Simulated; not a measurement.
# Geometry relaxation of Ge₁₉Si₁₈ (charge +3) (part 1 of 4)

- system: Ge₁₉Si₁₈ (defect cell, 37 atoms in the cell, total charge +3)
- method: DFT PBE, scalar-relativistic, plane waves, PAW, spin-polarised

The structure derives from a Materials Project entry. It belongs to a series of runs on one base structure; here: Ge interstitial, charge +3, atoms relaxed at the host's cell. Figures and captions count atoms from 1; the log counts them from 0 in places.

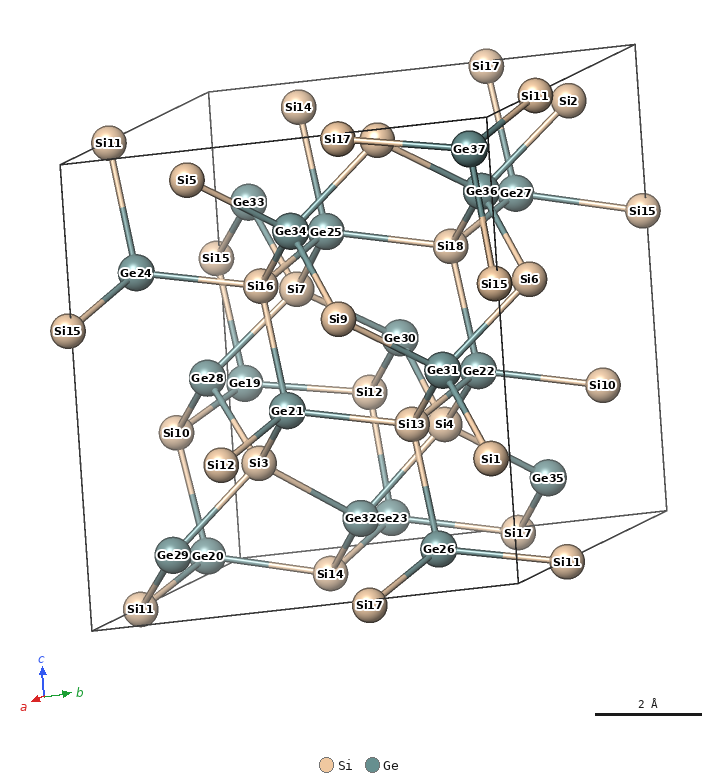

Fig. 1: The structure as given in the input (ball-and-stick view of the cell of the calculation, seen slightly off an axis; atoms are numbered from 1 in the order of the input). An atom can appear more than once, as a periodic image.

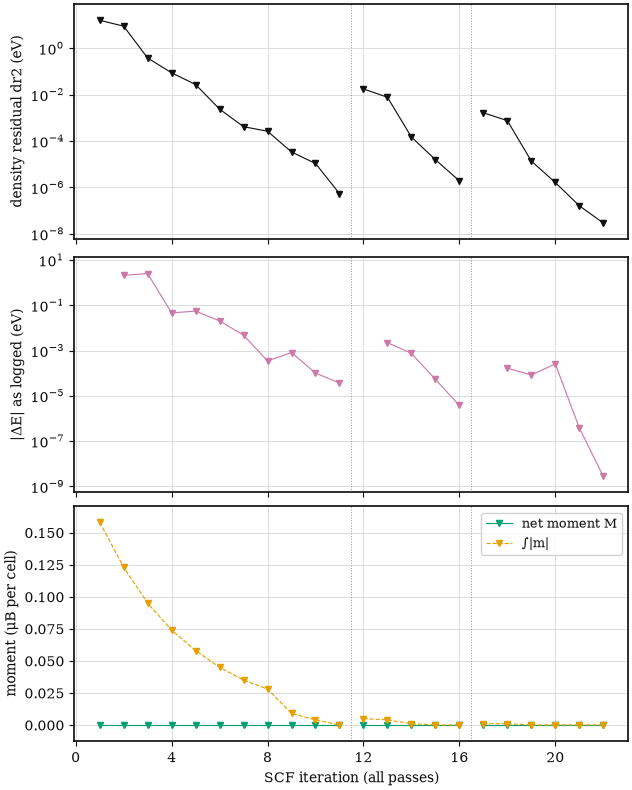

Fig. 2: Convergence of the self-consistent field: density residual dr2, size of the energy change and magnetic moment against the SCF iteration. The dotted lines part the SCF passes of the relaxation: geometry steps, rejected trials and re-solves on a re-selected basis. The passes take 11, 5 and 6 iterations. The net moment stays at 0.0 μB per cell, and ∫|m| falls to zero.

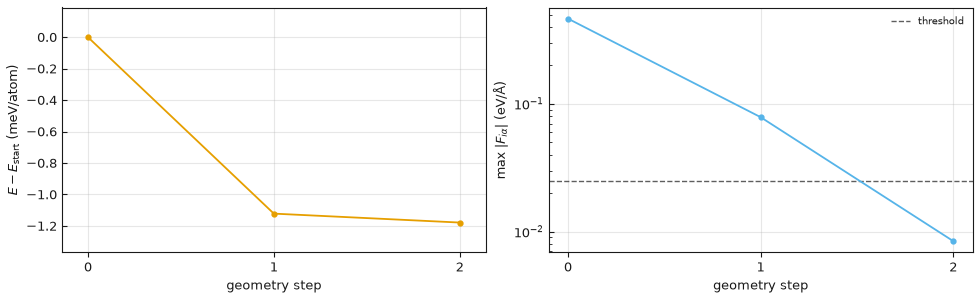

Fig. 3: Progress of the relaxation, step by step (the first geometry is step 0 here and step 1 in the log).

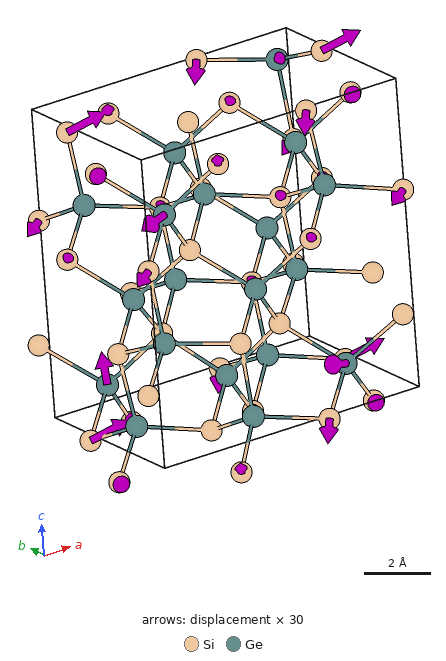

Fig. 4: The starting structure with the displacements as pink arrows, magnified 30 times (ball-and-stick view of the cell of the calculation, with bonded neighbours outside it, seen slightly off an axis). The largest moves, 0.046 Å, are those of Si17 and Ge29. By element the largest moves are Si 0.046 Å, Ge 0.046 Å. The lattice vectors keep their values. Among the contacts that change: Si17–Ge26 2.444 → 2.481 Å, Si17–Ge37 2.575 → 2.606 Å, Si7–Ge33 2.379 → 2.407 Å, Si1–Ge35 2.480 → 2.453 Å. Over 2 geometry steps the energy falls by 1.2 meV per atom. Largest force component: 0.46 eV/Å at the start, 0.0084 eV/Å at the end. (Atoms are counted from 1 in the order of the input.)

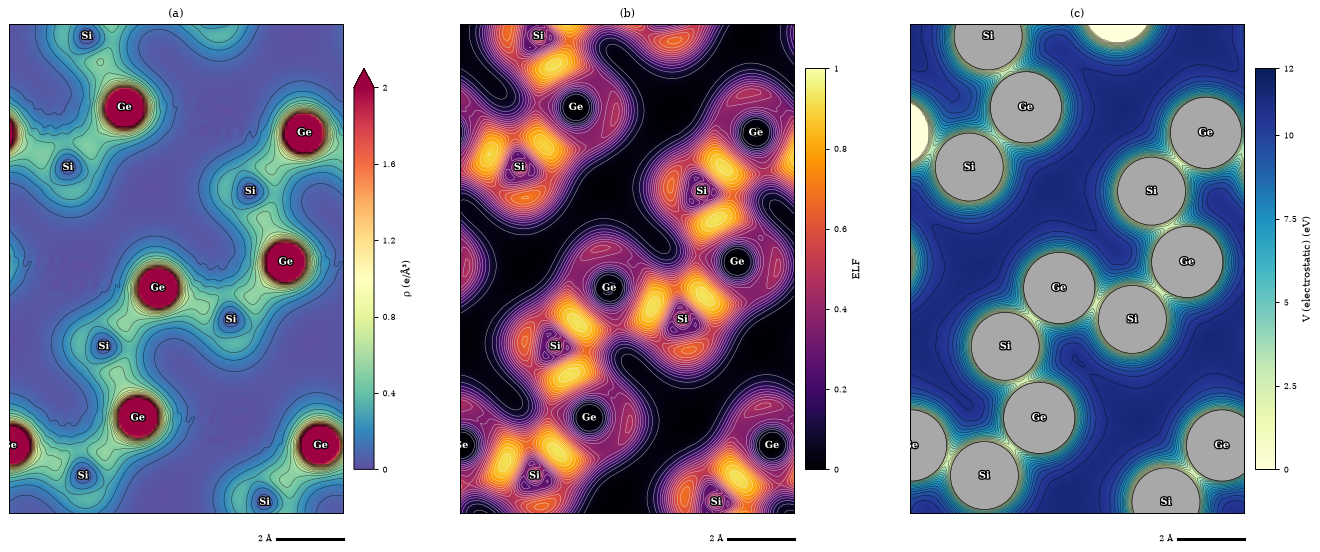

Fig. 5: (a) valence electron density; (b) electron localisation function; (c) electrostatic potential energy of an electron on the (101̄) plane of the calculation cell. Grey discs, where drawn, cover atomic cores. Si–Ge (2.50 Å): the density is about 0.45 e/Å³ at the midpoint; the ELF peaks at about 0.90 between the atoms (a shared electron pair). The density dies away to nearly zero in the voids. Outside the cores the potential energy rises away from the atoms and is highest about 2.5 Å from the nearest atoms; outside the discs it spans about 10 eV, and its zero is arbitrary. The fields are those of the smooth PAW valence density.

The input and output of the run follow.

## Input
```yaml
crystal:
  lattice:
    - [-5.9144535465, 3.4147113472, -6.5099938009]
    - [5.9144535465, 3.4147113472, -6.5099938009]
    - [0.0, -6.8294226944, -6.5099938009]
  atoms:
    - { symbol: Si, position: [0.9308469712, 0.9314900803, 0.2641945256], spin: 0.1 }
    - { symbol: Si, position: [0.2656853113, 0.9315437264, 0.9277285448], spin: 0.1 }
    - { symbol: Si, position: [0.5928828972, 0.2703151716, 0.2687036931] }
    - { symbol: Si, position: [0.2699627785, 0.5932463666, 0.2686926943] }
    - { symbol: Si, position: [0.9308755472, 0.2680159203, 0.9290136704], spin: 0.1 }
    - { symbol: Si, position: [0.5981065943, 0.9306166514, 0.5968236414] }
    - { symbol: Si, position: [0.2699654111, 0.2702968735, 0.5916365982] }
    - { symbol: Si, position: [0.5981192411, 0.5984169861, 0.9290281256] }
    - { symbol: Si, position: [0.9303204027, 0.5984179622, 0.5968305097] }
    - { symbol: Si, position: [0.3220316259, 0.9863390721, 0.320790463] }
    - { symbol: Si, position: [0.6426307514, 0.9894396492, 0.9917758029], spin: 0.1 }
    - { symbol: Si, position: [0.9860679971, 0.32234055, 0.3207777053] }
    - { symbol: Si, position: [0.6541330626, 0.6544353658, 0.3225358634] }
    - { symbol: Si, position: [0.322031311, 0.322357687, 0.9847797401] }
    - { symbol: Si, position: [0.9913129539, 0.9889103196, 0.6429848756], spin: 0.1 }
    - { symbol: Si, position: [0.6541354758, 0.3240931346, 0.6528746697] }
    - { symbol: Si, position: [0.9859976977, 0.6456648521, 0.9871491138], spin: 0.1 }
    - { symbol: Si, position: [0.3237677752, 0.6544423154, 0.6528844034] }
    - { symbol: Ge, position: [0.0592159719, 0.0595298198, 0.3783736637] }
    - { symbol: Ge, position: [0.379596537, 0.0595424828, 0.0579783237] }
    - { symbol: Ge, position: [0.7231852828, 0.3910608651, 0.3895029217] }
    - { symbol: Ge, position: [0.3907662615, 0.7234644368, 0.3895210116] }
    - { symbol: Ge, position: [0.0592095894, 0.3799415094, 0.0579654402] }
    - { symbol: Ge, position: [0.7198992711, 0.0602374901, 0.718658013] }
    - { symbol: Ge, position: [0.3907677169, 0.3910781342, 0.7219034834] }
    - { symbol: Ge, position: [0.7199034303, 0.7202241903, 0.058685302] }
    - { symbol: Ge, position: [0.0599183517, 0.7202256632, 0.7186690656] }
    - { symbol: Ge, position: [0.4459265359, 0.1112597481, 0.4446616003] }
    - { symbol: Ge, position: [0.7752287565, 0.1207320571, 0.115103536], spin: 0.1 }
    - { symbol: Ge, position: [0.1109441089, 0.4462582719, 0.4446582395] }
    - { symbol: Ge, position: [0.7785644647, 0.7788615647, 0.4453715759] }
    - { symbol: Ge, position: [0.4459241033, 0.4462688455, 0.1096548178] }
    - { symbol: Ge, position: [0.1214224702, 0.1190940744, 0.7705322554], spin: 0.1 }
    - { symbol: Ge, position: [0.7785629276, 0.446958733, 0.7772692285] }
    - { symbol: Ge, position: [0.1181860986, 0.7715662109, 0.1124307302], spin: 0.1 }
    - { symbol: Ge, position: [0.4466631126, 0.7788569378, 0.7772746131] }
    - { symbol: Ge, position: [0.9279205549, 0.9291864949, 0.927903946], spin: 0.1 }
  host:
    lattice:
      - [3.942969031, 0.0, 0.0]
      - [-1.9714845155, 3.4147113472, 0.0]
      - [0.0, 0.0, 6.5099938009]
    atoms:
      - { symbol: Si, position: [0.6666666667, 0.3333333333, 0.8746386437] }
      - { symbol: Si, position: [0.3333333333, 0.6666666667, 0.3746386437] }
      - { symbol: Ge, position: [0.6666666667, 0.3333333333, 0.5003603563] }
      - { symbol: Ge, position: [0.3333333333, 0.6666666667, 0.0003603563] }
total_charge: 3
basis:
  ecutwfc: 420
  xc_grid: 2
kpoints:
  mp_grid: { grid: [2, 2, 2], shift: [0.5, 0.5, 0.5] }
hamiltonian:
  xc: pbe
scf:
  occupations: { method: gaussian, width: 0.02 }
output:
  forces: true
  stress: false
  eigenvalues: true
  populations: true
  charged_corrections:
    defect_position: [0.94047619, 0.94047619, 0.94047619]
    epsilon: [[14.1614, 0.0, 0.0], [0.0, 14.1614, 0.0], [0.0, 0.0, 15.2747]]
  write_density: true
  write_potential: true
  elf: true
  volumetric_format: npy
magnetization:
  spin_polarized: true
relax:
  adjacent_minimum: "off"
  f_tol: 0.025
  max_steps: 45
```

Launch command:
```bash
dft run input.yaml --threads 4 --pin off --max-ram 10240MiB --backend cpu --events-out ev --progress --plain --runs-dir out
```

## What the program printed
```
Engine: dft, x86_64-unknown-linux-gnu
Pseudopotentials: kind: paw
Pseudopotential: Si, paw, valence charge 4, recommended cutoff 420 eV (normal), Si.paw
Pseudopotential: Ge, paw, valence charge 14, recommended cutoff 420 eV (normal), Ge.paw
Functional definition: PBE
  parameter kappa = 0.804
  parameter beta = 0.06672455060314922
  exchange = pbe_x(kappa = kappa, mu = beta*pi^2/3)
  correlation = pbe_c(beta = beta)
Crystal: 37 atoms, lattice volume = 788.861 Å³
Basis set: ecut = 420 eV, 15405 PW (Γ), exchange–correlation on 128×128×128 points (8 copies of the dense FFT grid, shifted against one another)
Bands: 205, of which v1, the nominal top of the filled ones, is band 168 counted from 1 (167 counted from 0)
Symmetry: 1 space group operations
Space group: P1 (ITA 1), of the structure as read, at distance tolerance 9.2e-5 Å
Magnetic group: BNS 1.1 (UNI 1), of the structure as read, at distance tolerance 9.2e-5 Å
k-points: 4 of 8 (time reversal used)
Non-local potential: Si, projectors of the file, l = 0: 2, l = 1: 2, l = 2: 2
Non-local potential: Ge, projectors of the file, l = 0: 2, l = 1: 2, l = 2: 3, l = 3: 1
PAW form: soft (Blöchl's): semilocal exchange-correlation on the pseudo side does not see the compensation charge
PAW one-centre angular grid: Si, 110 points (default); XC on 64 Gauss nodes
PAW one-centre angular grid: Ge, 590 points (default); XC on 64 Gauss nodes
Initial density: superposition of atomic densities (chi_scale 0.1, normalization cell)
Starting moments: Σ|m| = 1 μB on 10 of 37 sites
Initial wavefunctions: pseudopotential atomic-orbital guess
Functional: x = pbe(κ = 0.804, μ = 0.2195149727645171), c = pbe(β = 0.06672455060314922)
SCF iter   1: F=—  HF=-93072.258905 eV  |F-HF|=—  |Δ(HF+E_count)|=         —  Δρ=2.51e-2 (↑2.33e-2 ↓2.51e-2)  dr2=1.60e1  dr2_m=8.41e-2  M=0.000 μB ∫|m|=0.158 μB  β_m=0.30  ethr=3.10e-3  ⟨swp⟩=6.1  Hψ=6281  notcnv=0  defer=9
preconditioner: auto → Resta (q_TF=auto, 2.365 Å⁻¹)  ε∞=4.9  [insulator: Δε(μ)=0.173 eV  Ē_g=8.029 eV  σ=0.020 eV  W_gap=1.00  n_scr=196 (ndim 8)  ℏωp=15.9 eV  f_vac=0.000  D(μ)=0.00/eV (n_scr^D=0)  ε∞_Penn≈4.9]
spin=Collinear: Resta preconditioning applied to the charge; magnetization (m = ρ↑ − ρ↓) channel mixes plain (no charge-response kernel on spin).
SCF iter   2: F=—  HF=-93070.172809 eV  |F-HF|=—  |Δ(HF+E_count)|=    2.09e0  Δρ=1.80e-2 (↑1.69e-2 ↓1.80e-2)  dr2=8.91e0  dr2_m=4.18e-2  M=0.000 μB ∫|m|=0.123 μB  β_m=0.30  ethr=3.10e-3  ⟨swp⟩=1.0  Hψ=1888  notcnv=0  defer=142
SCF iter   3: F=—  HF=-93067.673247 eV  |F-HF|=—  |Δ(HF+E_count)|=    2.50e0  Δρ=3.68e-3 (↑3.68e-3 ↓3.06e-3)  dr2=3.79e-1  dr2_m=2.07e-2  M=0.000 μB ∫|m|=0.095 μB  β_m=0.30  ethr=2.66e-3  ⟨swp⟩=2.1  Hψ=1982  notcnv=0  defer=225
SCF iter   4: F=—  HF=-93067.627090 eV  |F-HF|=—  |Δ(HF+E_count)|=   4.62e-2  Δρ=2.11e-3 (↑2.11e-3 ↓1.92e-3)  dr2=8.71e-2  dr2_m=1.03e-2  M=0.000 μB ∫|m|=0.074 μB  β_m=0.30  ethr=1.13e-4  ⟨swp⟩=2.0  Hψ=2768  notcnv=0  defer=256
SCF iter   5: F=—  HF=-93067.681945 eV  |F-HF|=—  |Δ(HF+E_count)|=   5.49e-2  Δρ=1.38e-3 (↑1.38e-3 ↓1.32e-3)  dr2=2.73e-2  dr2_m=5.15e-3  M=0.000 μB ∫|m|=0.058 μB  β_m=0.30  ethr=2.60e-5  ⟨swp⟩=2.8  Hψ=1935  notcnv=0  defer=256
SCF iter   6: F=—  HF=-93067.702304 eV  |F-HF|=—  |Δ(HF+E_count)|=   2.04e-2  Δρ=6.87e-4 (↑6.36e-4 ↓6.87e-4)  dr2=2.39e-3  dr2_m=2.57e-3  M=0.000 μB ∫|m|=0.045 μB  β_m=0.30  ethr=8.14e-6  ⟨swp⟩=2.0  Hψ=2768  notcnv=0  defer=256
SCF iter   7: F=—  HF=-93067.707088 eV  |F-HF|=—  |Δ(HF+E_count)|=   4.78e-3  Δρ=4.43e-4 (↑4.43e-4 ↓4.43e-4)  dr2=4.16e-4  dr2_m=1.29e-3  M=0.000 μB ∫|m|=0.035 μB  β_m=0.30  ethr=7.12e-7  ⟨swp⟩=2.0  Hψ=2954  notcnv=0  defer=256
Mixer restart at iter 7: flushing history
spin-set hold released at iteration 7 (site moments contracting): the magnetisation degrees of freedom join the quasi-Newton model from the next iteration; the mixer history was flushed
SCF iter   8: F=—  HF=-93067.707439 eV  |F-HF|=—  |Δ(HF+E_count)|=   3.50e-4  Δρ=3.32e-4 (↑3.04e-4 ↓3.32e-4)  dr2=2.65e-4  dr2_m=6.49e-4  M=0.000 μB ∫|m|=0.028 μB  β_m=0.57  ethr=1.24e-7  ⟨swp⟩=2.0  Hψ=2697  notcnv=0  defer=256
SCF iter   9: F=—  HF=-93067.708258 eV  |F-HF|=—  |Δ(HF+E_count)|=   8.19e-4  Δρ=5.77e-5 (↑5.55e-5 ↓5.77e-5)  dr2=3.39e-5  dr2_m=1.67e-5  M=0.000 μB ∫|m|=0.009 μB  β_m=0.59  ethr=7.91e-8  ⟨swp⟩=2.4  Hψ=2585  notcnv=0  defer=256
SCF iter  10: F=—  HF=-93067.708359 eV  |F-HF|=—  |Δ(HF+E_count)|=   1.02e-4  Δρ=1.85e-5 (↑1.85e-5 ↓1.85e-5)  dr2=1.08e-5  dr2_m=8.36e-7  M=0.000 μB ∫|m|=0.004 μB  β_m=0.79  ethr=4.66e-9  ⟨swp⟩=16.0  Hψ=16148  notcnv=0
SCF iter  11: F=-93067.708397 eV  HF=-93067.708396 eV  |F-HF|=4.35e-7  |Δ(HF+E_count)|=   3.70e-5  Δρ=3.51e-6 (↑3.51e-6 ↓3.33e-6)  dr2=5.47e-7  dr2_m=7.96e-9  M=0.000 μB ∫|m|=0.000 μB  ethr=3.23e-9  ⟨swp⟩=11.0  Hψ=14210  notcnv=0
WARN: the starting moments were not kept: the SCF closed with an absolute magnetisation of 2.2e-4 μB, where they sum to 1 μB in size (10 sites). That is at most 0.1 of that sum. Measured as dr2_m measures the in/out step, that magnetisation stands 5.7e-10 eV from none, at or under the dr2_threshold of 1.6e-5 eV: it is no larger than a step whose dr2_m would equal this threshold. The system may hold no moment; this SCF shows only that its start led to no more than that. To try another start: raise the starting moments (crystal.atoms[].spin, magnetization.per_species, magnetization.initial_magnetization, or on a non-collinear deck that types none of these the spinor_matrix: blocks that start its atoms; where the total moment is fixed, keep their sum and leave initial_magnetization as it is; typed ones take the place of any that the run laid by itself, positive ones on a crystal's lanthanoids without a Hubbard term where scf.initial_density.shell_occupations: [] is typed) or, if the notice of its spin-set hold's release reads "site moments contracting" or "site moments show no strong build", lengthen the hold (scf.mixing.spin_hold: { on: { confirm: 4 } }). Each may lead to a state that holds a moment. A second SCF, from the converged charge density, with the starting moments and any scf.initial_density.shell_occupations laid on it anew, would have followed, and was not run: the deck does not ask for one (magnetization.retry_lost_moments is false, the default). To let it run, set magnetization.retry_lost_moments: true and run the deck again, where that key's refused combinations let it; where memory then withholds it, that run's warning says so.
SCF 1 converged in 11 iterations: F = -93067.708397 eV  dr2 = 5.47e-7
  greatest PAW one-centre occupation: 0.998 electrons in one spin orbital (limit 2), on the Ge atom at site 36 (counted from 0), in its partial waves of l = 2
relax step   1: F+E_penalty+E_count = -93067.70839687 eV  Δ(F+E_penalty+E_count) = +0.000e0 eV  max|allowed force component| = 4.642e-1 eV/Å  Δτ_max = 0.0000 Å  (11 SCF iters, dr2 threshold 1.56e-5 eV, accepted)
Initial density: handed on by an earlier stage of this run
Starting moments: Σ|m| = 1 μB on 10 of 37 sites; this step starts from the density that it was given
Initial wavefunctions: those handed on with the density
iter 1 solved again at ethr=5.06e-6 eV; its pass at ethr=3.10e-3 eV (dr2=1.69e-2 eV) is discarded
```

Cost: the PBE relaxation behind this (37 atoms in its input) took 5.3 min of wall time on 4 threads of Intel Xeon at 2.5 GHz (Skylake/Cascade Lake), with a peak memory of 3.3 GiB. The machine was shared with other jobs. The program was a development build.
